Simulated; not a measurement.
# CH5F2NOSi: a spread of methods and bases, part 2 of 2

Gaussian basis; the settings change from run to run. Earlier steps stand in the parts before.

### 7 wPBEh/aug-pcseg-2

The input, in.yaml:

```yaml
crystal:
  periodic: [false, false, false]
  atoms:
    - {symbol: C, position_ang: [0.018659, -0.659151, 1.808427]}
    - {symbol: O, position_ang: [0.230569, -0.683547, 0.411367]}
    - {symbol: Si, position_ang: [-0.318246, 0.389853, -0.656946]}
    - {symbol: N, position_ang: [0.573157, 0.250519, -2.067831]}
    - {symbol: F, position_ang: [-0.282362, 1.822051, 0.035996]}
    - {symbol: F, position_ang: [-1.847885, 0.189798, -1.021064]}
    - {symbol: H, position_ang: [0.781194, -1.282747, 2.276600]}
    - {symbol: H, position_ang: [-0.966399, -1.065195, 2.054129]}
    - {symbol: H, position_ang: [0.095605, 0.355481, 2.208650]}
    - {symbol: H, position_ang: [1.564901, 0.092983, -2.065763]}
    - {symbol: H, position_ang: [0.216208, 0.532957, -2.963063]}
basis:
  gaussian: {orbitals: aug-pcseg-2}
hamiltonian: {xc: {name: wPBEh}}
```

On the command line:

```
$ dft run in.yaml --threads 4 --pin off --events-out ev --progress --plain --max-ram 10444MiB
```

The log of the run, shortened:

```text
Functional definition: wPBEh
  name "wPBEh"
  cite "Heyd, Scuseria & Ernzerhof, J. Chem. Phys. 118, 8207 (2003) doi:10.1063/1.1564060"
  cite "Krukau, Vydrov, Izmaylov & Scuseria, J. Chem. Phys. 125, 224106 (2006) doi:10.1063/1.2404663"
  cite "Heyd & Scuseria, J. Chem. Phys. 120, 7274 (2004) doi:10.1063/1.1668634"
  cite "Ernzerhof & Perdew, J. Chem. Phys. 109, 3313 (1998) doi:10.1063/1.476928"
  cite "Perdew, Burke & Ernzerhof, Phys. Rev. Lett. 77, 3865 (1996) doi:10.1103/PhysRevLett.77.3865"
  parent pbe
[...]
1626 factors; their error is unknown
181 factors; integrals over basis functions are off by at most 1.2e-6 eV
[...]
mean field -17965.45879121 eV, -660.2184331517 hartree, gradient 4.4e-5 eV, S^2 0.000000; 0 other end points of the search recorded, 0 dependent functions left out
reference -17965.45886483 eV, -660.2184358572 hartree; 29, 29 occupied and 366, 366 virtual orbitals, 1626 factors
Total energy: -17965.45886483 eV, -660.2184358572 hartree
```

It took 8 s on 4 threads of Arm Neoverse V1, shared host; peak memory 1.2 GiB.

### 8 wB97X/def2-TZVPD

Options: atoms shaken by 0.03 Å, density fitting with def2-universal-jkfit.

The input, in.yaml:

```yaml
crystal:
  periodic: [false, false, false]
  atoms:
    - {symbol: C, position_ang: [0.018565, -0.632413, 1.741745]}
    - {symbol: O, position_ang: [0.240212, -0.638645, 0.439656]}
    - {symbol: Si, position_ang: [-0.376657, 0.393317, -0.637411]}
    - {symbol: N, position_ang: [0.563748, 0.187689, -2.040971]}
    - {symbol: F, position_ang: [-0.254548, 1.878414, 0.034726]}
    - {symbol: F, position_ang: [-1.827492, 0.215917, -1.015627]}
    - {symbol: H, position_ang: [0.826732, -1.328242, 2.247931]}
    - {symbol: H, position_ang: [-0.980866, -1.102934, 2.055316]}
    - {symbol: H, position_ang: [0.108995, 0.363096, 2.227556]}
    - {symbol: H, position_ang: [1.511725, 0.098862, -2.070138]}
    - {symbol: H, position_ang: [0.227736, 0.477406, -2.966834]}
basis:
  gaussian: {orbitals: def2-TZVPD, fitting: {mean_field: def2-universal-jkfit}}
hamiltonian: {xc: {name: wB97X}}
output: {forces: true}
```

The command is unchanged.

The log of the run, shortened:

```text
Functional definition: wB97X
  name "wB97X"
  cite "Chai & Head-Gordon, J. Chem. Phys. 128, 084106 (2008) doi:10.1063/1.2834918"
  cite "Becke, J. Chem. Phys. 107, 8554 (1997) doi:10.1063/1.475007"
[...]
  # The coefficients of nought are those of the uniform gas.
[...]
      + exact_x_lr(omega)
[...]
      + integral(e_c_pw_opposite_spin*poly(b97_u_opposite, 1, cos1, cos2, cos3, cos4))
601 factors; integrals over basis functions are off by at most 1.6e0 eV
601 factors; integrals over basis functions are off by at most 3.4e-5 eV
[...]
mean field -17974.67266221 eV, -660.5570366654 hartree, gradient 1.1e-5 eV, S^2 0.000000; 0 other end points of the search recorded, 0 dependent functions left out
[...]
reference -17974.67261122 eV, -660.5570347916 hartree; 29, 29 occupied and 253, 253 virtual orbitals, 601 factors
Total energy: -17974.67261122 eV, -660.5570347916 hartree
[...]
Atom 1 at     0.240212    -0.638645     0.439656 Å, force    -0.051190     0.229931    -3.372987 eV/Å
Atom 2 at    -0.376657     0.393317    -0.637411 Å, force     4.234609     1.345013     0.096947 eV/Å
Atom 3 at     0.563748     0.187689    -2.040971 Å, force    -3.495954     0.755421    -0.727060 eV/Å
Atom 4 at    -0.254548     1.878414     0.034726 Å, force    -0.297607    -1.083405    -0.438941 eV/Å
Atom 5 at    -1.827492     0.215917    -1.015627 Å, force    -3.064068    -0.364092    -0.547426 eV/Å
Atom 6 at     0.826732    -1.328242     2.247931 Å, force    -1.481476     1.371514    -0.759367 eV/Å
Atom 7 at    -0.980866    -1.102934     2.055316 Å, force     1.112924     0.724548    -0.539995 eV/Å
Atom 8 at     0.108995     0.363096     2.227556 Å, force    -0.110571    -0.392477    -0.318330 eV/Å
Atom 9 at     1.511725     0.098862    -2.070138 Å, force     2.891299    -0.338411     0.299044 eV/Å
Atom 10 at     0.227736     0.477406    -2.966834 Å, force     0.046008    -0.238807     0.900734 eV/Å
Dipole moment:     0.176878    -0.104808    -0.132393 e Å
```

It took 8.5 s on 4 threads of Arm Neoverse V1, shared host; peak memory 0.86 GiB.

Largest force 5.773 eV/Å, dipole 1.17 D.

### 9 HF/6-31G

Options: high accuracy.

The input, in.yaml:

```yaml
crystal:
  periodic: [false, false, false]
  atoms:
    - {symbol: C, position_ang: [0.018659, -0.659151, 1.808427]}
    - {symbol: O, position_ang: [0.230569, -0.683547, 0.411367]}
    - {symbol: Si, position_ang: [-0.318246, 0.389853, -0.656946]}
    - {symbol: N, position_ang: [0.573157, 0.250519, -2.067831]}
    - {symbol: F, position_ang: [-0.282362, 1.822051, 0.035996]}
    - {symbol: F, position_ang: [-1.847885, 0.189798, -1.021064]}
    - {symbol: H, position_ang: [0.781194, -1.282747, 2.276600]}
    - {symbol: H, position_ang: [-0.966399, -1.065195, 2.054129]}
    - {symbol: H, position_ang: [0.095605, 0.355481, 2.208650]}
    - {symbol: H, position_ang: [1.564901, 0.092983, -2.065763]}
    - {symbol: H, position_ang: [0.216208, 0.532957, -2.963063]}
basis:
  gaussian: {orbitals: 6-31G}
hamiltonian: {xc: {name: HF}}
accuracy: high
output: {forces: true}
```

Launched as before.

The log of the run, shortened:

```text
Functional definition: HF
  name "HF"
  cite "Fock, Z. Phys. 61, 126 (1930) doi:10.1007/BF01340294"
  parent pbe
[...]
1688 factors; integrals over basis functions are off by at most 4.3e-9 eV
[...]
mean field -17902.21748428 eV, -657.8943579885 hartree, gradient 1.5e-8 eV, S^2 0.000000; 0 other end points of the search recorded, 0 dependent functions left out
[...]
reference -17902.21748428 eV, -657.8943579885 hartree; 29, 29 occupied and 39, 39 virtual orbitals, 1688 factors
Total energy: -17902.21748428 eV, -657.8943579885 hartree
Atom 0 at     0.018659    -0.659151     1.808427 Å, force     0.132366    -0.541132     1.547597 eV/Å
Atom 1 at     0.230569    -0.683547     0.411367 Å, force     0.334128    -0.573629     1.096689 eV/Å
Atom 2 at    -0.318246     0.389853    -0.656946 Å, force     1.691661    -1.224576    -1.668225 eV/Å
Atom 3 at     0.573157     0.250519    -2.067831 Å, force     0.977090     0.607150    -1.468649 eV/Å
Atom 4 at    -0.282362     1.822051     0.035996 Å, force     0.008929     2.408264     1.266138 eV/Å
Atom 5 at    -1.847885     0.189798    -1.021064 Å, force    -2.786491    -0.283090    -0.554689 eV/Å
Atom 6 at     0.781194    -1.282747     2.276600 Å, force    -0.346583     0.270942    -0.236378 eV/Å
Atom 7 at    -0.966399    -1.065195     2.054129 Å, force     0.378881     0.161350    -0.157854 eV/Å
Atom 8 at     0.095605     0.355481     2.208650 Å, force    -0.015459    -0.376830    -0.204275 eV/Å
Atom 9 at     1.564901     0.092983    -2.065763 Å, force    -0.567436    -0.148010    -0.016761 eV/Å
Atom 10 at     0.216208     0.532957    -2.963063 Å, force     0.192915    -0.300439     0.396407 eV/Å
Dipole moment:     0.420010    -0.062555     0.026405 e Å
```

It took 1.2 s on 4 threads of Arm Neoverse V1, shared host.

Largest force 2.855 eV/Å, dipole 2.04 D.

### 10 r2SCAN50/aug-cc-pVTZ

Set apart from the defaults: density fitting with def2-universal-jkfit, a grid of angular degree 11, D4 dispersion, relativity set to none, the search for lower states set to full.

Edit in.yaml of step 9 so:

```diff
@@ -15,5 +15,5 @@
 basis:
-  gaussian: {orbitals: 6-31G}
-hamiltonian: {xc: {name: HF}}
-accuracy: high
+  gaussian: {orbitals: aug-cc-pVTZ, fitting: {mean_field: def2-universal-jkfit}, final_grid: {core_spheres: 5, valence_spheres: 4, degree: 11}}
+hamiltonian: {xc: {name: r2SCAN50}, dispersion: d4, pseudopotentials: {relativity: none}}
+scf: {lower_state_search: full}
 output: {forces: true}
```

Launched as before.

The log of the run, shortened:

```text
Functional definition: r2SCAN50
  name "r2SCAN50"
  cite "Bursch, Neugebauer, Ehlert & Grimme, J. Chem. Phys. 156, 134105 (2022) doi:10.1063/5.0086040"
  cite "Furness, Kaplan, Ning, Perdew & Sun, J. Phys. Chem. Lett. 11, 8208 (2020) doi:10.1021/acs.jpclett.0c02405"
  cite "Furness, Kaplan, Ning, Perdew & Sun, J. Phys. Chem. Lett. 11, 9248 (2020) doi:10.1021/acs.jpclett.0c03077"
  parent r2scan
[...]
601 factors; integrals over basis functions are off by at most 9.4e-1 eV
[...]
mean field -17969.36721794 eV, -660.3620651847 hartree, gradient 2.1e-5 eV, S^2 0.000000; 0 other end points of the search recorded, 0 dependent functions left out
[...]
reference -17969.36722646 eV, -660.3620654979 hartree; 29, 29 occupied and 366, 366 virtual orbitals, 601 factors
Total energy: -17969.43926535 eV, -660.3647128783 hartree
[...]
Atom 1 at     0.230569    -0.683547     0.411367 Å, force    -0.327226     0.313159     0.162917 eV/Å
Atom 2 at    -0.318246     0.389853    -0.656946 Å, force     0.026840     0.036364     0.131210 eV/Å
Atom 3 at     0.573157     0.250519    -2.067831 Å, force     0.135344     0.177525    -0.189317 eV/Å
Atom 4 at    -0.282362     1.822051     0.035996 Å, force    -0.064655    -0.488987    -0.211366 eV/Å
Atom 5 at    -1.847885     0.189798    -1.021064 Å, force     0.457646     0.053417     0.114262 eV/Å
Atom 6 at     0.781194    -1.282747     2.276600 Å, force    -0.279989     0.227352    -0.180063 eV/Å
Atom 7 at    -0.966399    -1.065195     2.054129 Å, force     0.280531     0.142048    -0.108673 eV/Å
Atom 8 at     0.095605     0.355481     2.208650 Å, force     0.000478    -0.288572    -0.160355 eV/Å
Atom 9 at     1.564901     0.092983    -2.065763 Å, force    -0.481694     0.051843     0.006591 eV/Å
Atom 10 at     0.216208     0.532957    -2.963063 Å, force     0.146261    -0.156136     0.450957 eV/Å
Dipole moment:     0.339157    -0.097682    -0.020964 e Å
```

Wall time 6 s (4 threads of Arm Neoverse V1, shared host); peak memory 0.85 GiB.

Largest force 0.537 eV/Å, dipole 1.70 D.

### 11 The runs in one table

```csv
level,charge,multiplicity,geometry,functions,energy (eV),time
PBE0-DH/6-31G,0,1,relaxed,68,-17950.034,1.1 s
r2SCANh/ANO-RCC-VTZP,0,1,relaxed,254,-17996.179,15 s
B97/cc-pVDZ,1,2,scaled,113,-17955.127,12 s
PBE0-DH/6-31G,0,1,scaled,68,-17950.022,2.2 s
PBE-QIDH/6-31G*,0,1,shaken,104,-17949.996,1.6 s
wPBEh/aug-pcseg-2,0,1,relaxed,395,-17965.459,8 s
wB97X/def2-TZVPD,0,1,shaken,282,-17974.673,8.5 s
HF/6-31G,0,1,relaxed,68,-17902.217,1.2 s
r2SCAN50/aug-cc-pVTZ,0,1,relaxed,395,-17969.439,6 s
```

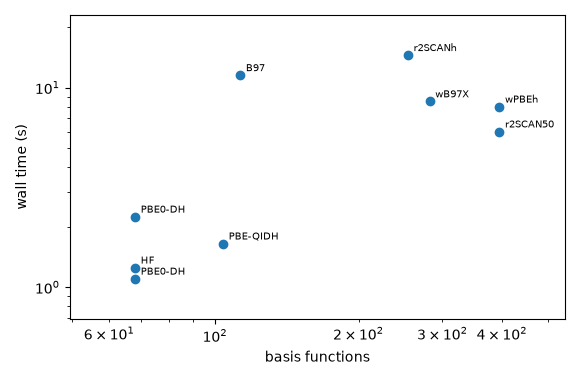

Wall time against the number of basis functions (shared host).

### 12 Summary of results

The summary covers parts 1 to 2.

| quantity | value |
| --- | --- |
| runs | 9 |
| quickest | PBE0-DH/6-31G, 1.1 s |
| slowest | r2SCANh/ANO-RCC-VTZP, 15 s |
| spread of total energies, same state and geometry | 94.0 eV |
| dipole, same state and geometry | 1.68 to 2.04 D |

In words: Run time spans a factor of 13, from PBE0-DH/6-31G to r2SCANh/ANO-RCC-VTZP. The jobs differ in tasks and options as well as level. The totals spread over 94 eV; they can't be compared across methods or bases. Some of these runs are scalar-relativistic and others not, which shifts the totals of all-electron atoms past neon by eV; core potentials, where a basis has them, take the core out of the total altogether. At the PBE0-D4/def2-TZVP geometry and in the same state, runs without warnings or point charges leave forces up to 2.86 eV/Å (HF/6-31G), against 5.8 eV/Å where the atoms were moved. At that geometry and state the dipole changes by 22 % between the lowest and highest value.
